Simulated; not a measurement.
# Magnons of EuO

EuO (space group Fm3̄m, No. 225), with a = 5.144 Å. Magnons computed with PBE with a Hubbard term (U − J = 6.0 eV on Eu, a chosen value on which the result depends), from exchange couplings between the atomic moments.

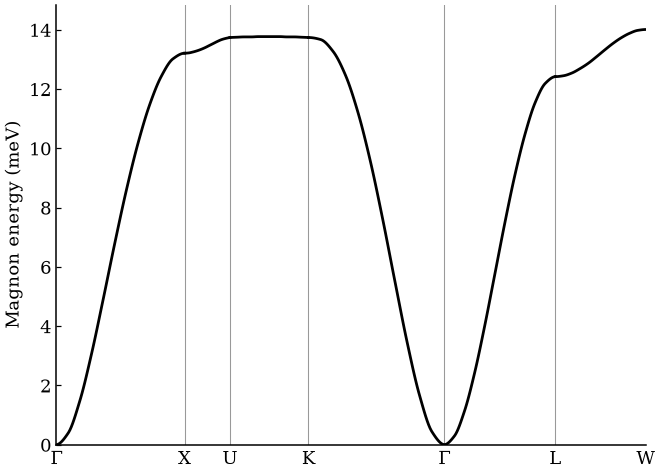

The order computed is ferromagnetic, with moments of 6.75 μB on Eu. Of the magnetic orders that were compared for this material it has the lowest energy; the real crystal may still order differently. The one branch reaches up to 14.0 meV, at W. From Γ towards X the energy starts as the square of the wavevector, as it should in a ferromagnet. Spin–orbit coupling, which would open a small gap at Γ, is left out.

Cost of the run (SCF, exchange couplings and bands, from a saved state, PBE+U, spin-polarised, EuO, 2 atoms, k-mesh 10×10×10, cutoff 420 eV): 5.6 min of wall time on 2 threads of Arm Neoverse V1, shared host. The earlier runs whose files it reads are not counted.
